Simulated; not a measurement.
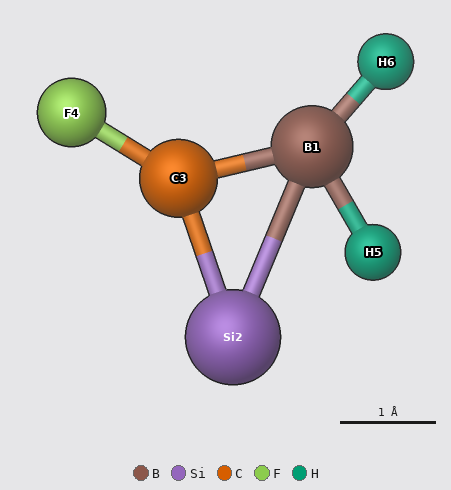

The input geometry (ball-and-stick view, seen at a tilt; atoms are numbered from 1 in the order of the input). Bond lengths as drawn: B–C 1.45 Å, B–H 1.19 to 1.28 Å, B–Si 2.17 Å, C–F 1.32 Å and C–Si 1.77 Å.

Single-point calculation, with input and output: CH2BFSi

- system: CH2BFSi
- method: RHF-CCSD(T), frozen core/def2-TZVPP

The geometry is a minimum found at another level. The geometry comes from this level: PBE0-D4/def2-TZVP.

Output:
```
Functional definition: HF
  name "HF"
  cite "Fock, Z. Phys. 61, 126 (1930) doi:10.1007/BF01340294"
  parent pbe
  exchange = exact_x
  correlation = 0
1001 factors; integrals over basis functions are off by at most 8.0e-4 eV
mean field evaluation 1: about -12298.9265 eV, gradient 2.7e1 eV
mean field evaluation 2: about -12299.1670 eV, gradient 2.7e1 eV
mean field evaluation 4: about -12301.4122 eV, gradient 3.7e0 eV
mean field evaluation 8: about -12301.4706 eV, gradient 2.8e-1 eV
mean field evaluation 16: about -12300.7310 eV, gradient 1.3e1 eV
mean field -12301.47112708 eV, -452.0707256837 hartree, gradient 9.7e-6 eV, S^2 0.000000; 0 other end points of the search recorded, 0 dependent functions left out
8 core orbitals not correlated: weight in the atoms' cores, before any rotation towards them, 1.000 or more for the frozen orbitals, at most 0.000 for the correlated occupied ones
reference -12301.47112708 eV, -452.0707256837 hartree; 10, 10 occupied and 145, 145 virtual orbitals, 1001 factors
second order -16.53887483 eV of doubles, -0.00000000 eV of singles
cycle   1  -16.66910042 eV  change   -1.3e-1 eV  update   1.0e-1
cycle   2  -17.11357663 eV  change   -4.4e-1 eV  update   3.3e-2
cycle   3  -17.21570562 eV  change   -1.0e-1 eV  update   1.8e-2
cycle   4  -17.20586280 eV  change    9.8e-3 eV  update   4.8e-3
cycle   5  -17.20223497 eV  change    3.6e-3 eV  update   2.5e-3
cycle   6  -17.20314755 eV  change   -9.1e-4 eV  update   9.4e-4
cycle   7  -17.20301034 eV  change    1.4e-4 eV  update   4.3e-4
cycle   8  -17.20284503 eV  change    1.7e-4 eV  update   1.7e-4
cycle   9  -17.20292418 eV  change   -7.9e-5 eV  update   7.0e-5
cycle  10  -17.20294077 eV  change   -1.7e-5 eV  update   2.6e-5
cycle  11  -17.20292327 eV  change    1.8e-5 eV  update   1.1e-5
```

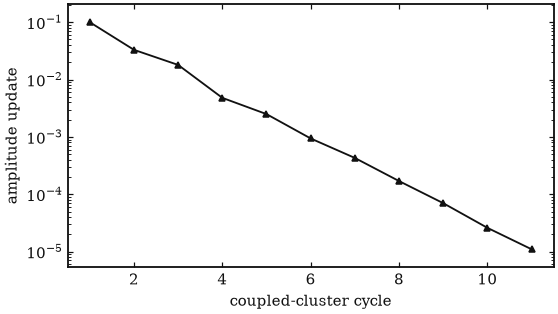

Convergence of the coupled-cluster equations: amplitude update against the coupled-cluster cycle. The residual falls at every step.

```
perturbative correction -0.78554740 eV, -0.0288683347 hartree
Total energy: -12319.45959776 eV, -452.7317897880 hartree
```

The run was set up as follows.

The input:
```yaml
crystal:
  periodic: [false, false, false]
  atoms:
    - {symbol: B, position_ang: [-0.166462, 0.632784, 0.138562]}
    - {symbol: Si, position_ang: [-0.607996, -1.120714, -1.069049]}
    - {symbol: C, position_ang: [0.530340, -0.633443, 0.192859]}
    - {symbol: F, position_ang: [1.541441, -1.114829, 0.894922]}
    - {symbol: H, position_ang: [-1.080816, 0.508888, -0.753564]}
    - {symbol: H, position_ang: [-0.216517, 1.727315, 0.596270]}
basis:
  gaussian: {orbitals: def2-TZVPP}
correlation: {method: ccsd_t}
```

Launch command:
```bash
dft run in.yaml --threads 2 --pin off --events-out ev --progress --plain --max-ram 4352MiB
```

Key numbers:

| quantity | value |
| --- | --- |
| outcome | converged |
| total energy | −12319.4596 eV |
| mean-field energy | −12301.4711 eV |
| CCSD correlation | −17.2029 eV |
| (T) correction | −0.7855 eV |
| T1 diagnostic | 0.016 |
| SCF solution under orbital rotations | stable |
| hardware | 2 threads of Arm Neoverse V2, 23 GiB of memory available, shared host |
| wall time | 25 s (CPU time 48 s) |
| peak memory | 1.2 GiB |
